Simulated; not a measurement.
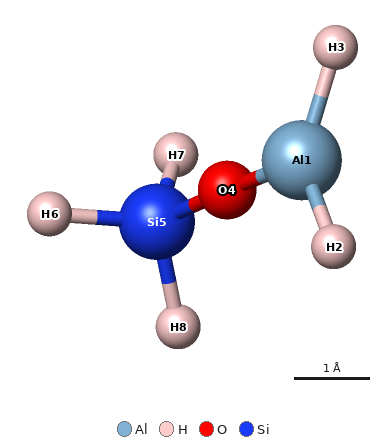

Figure 1. The input geometry (ball-and-stick view, seen at a tilt; atoms are numbered from 1 in the order of the input). Sticks mark near contacts. Bond lengths as drawn: Al–H 1.58 Å, Al–O 1.68 Å, H–Si 1.49 Å and O–Si 1.62 Å.

## Single-point calculation, with input and output: AlSiH₅O

System: AlSiH₅O.
Method: RKS BLYP-D4/def2-TZVPP.

The geometry comes from this level: PBE0-D4/def2-TZVP.

**The input**
```yaml
crystal:
  periodic: [false, false, false]
  atoms:
    - {symbol: Al, position_ang: [-0.478445, -0.673510, -1.512896]}
    - {symbol: H, position_ang: [-0.240388, -2.228909, -1.646848]}
    - {symbol: H, position_ang: [-0.469408, 0.330819, -2.731367]}
    - {symbol: O, position_ang: [-0.756843, -0.046740, 0.022457]}
    - {symbol: Si, position_ang: [-1.049504, 0.520952, 1.514547]}
    - {symbol: H, position_ang: [0.230813, 0.885780, 2.177463]}
    - {symbol: H, position_ang: [-1.915710, 1.728235, 1.447210]}
    - {symbol: H, position_ang: [-1.737348, -0.511221, 2.335728]}
basis:
  gaussian: {orbitals: def2-TZVPP}
hamiltonian: {xc: {name: BLYP}, dispersion: d4}
```

Launched with:
```bash
dft run in.yaml --threads 4 --pin off --events-out ev --progress --plain --max-ram 9574MiB
```

**The program's output**
```
Functional definition: BLYP
  name "BLYP"
  cite "Becke, Phys. Rev. A 38, 3098 (1988) doi:10.1103/PhysRevA.38.3098"
  cite "Lee, Yang & Parr, Phys. Rev. B 37, 785 (1988) doi:10.1103/PhysRevB.37.785"
  parameter beta = 0.0042
  parameter a = 0.04918
  parameter b = 0.132
  parameter c = 0.2533
  parameter d = 0.349
  exchange = b88_x(beta = beta)
  correlation = lyp_c(a = a, b = b, c = c, d = d)
1003 factors; their error is unknown
mean field evaluation 1: about -16596.9409 eV, gradient 7.3e1 eV
mean field evaluation 2: about -16525.2671 eV, gradient 1.8e2 eV
mean field evaluation 4: about -16605.9754 eV, gradient 5.7e0 eV
mean field evaluation 8: about -16606.0596 eV, gradient 1.8e-1 eV
mean field -16606.05960430 eV, -610.2614344666 hartree, gradient 8.7e-5 eV, S^2 0.000000; 0 other end points of the search recorded, 0 dependent functions left out
reference -16606.05998792 eV, -610.2614485644 hartree; 20, 20 occupied and 165, 165 virtual orbitals, 1003 factors
Total energy: -16606.34804081 eV, -610.2720343127 hartree
```

**Key numbers**

| quantity | value |
| --- | --- |
| outcome | converged |
| total energy | −16606.3480 eV |
| mean-field energy | −16606.0600 eV |
| dispersion energy | −0.2881 eV |
| SCF solution under orbital rotations | stable |
| hardware | 4 threads of AMD EPYC, 180 GiB of memory available, shared host |
| wall time | 2.8 s (CPU time 6.9 s) |
| peak memory | 0.56 GiB |
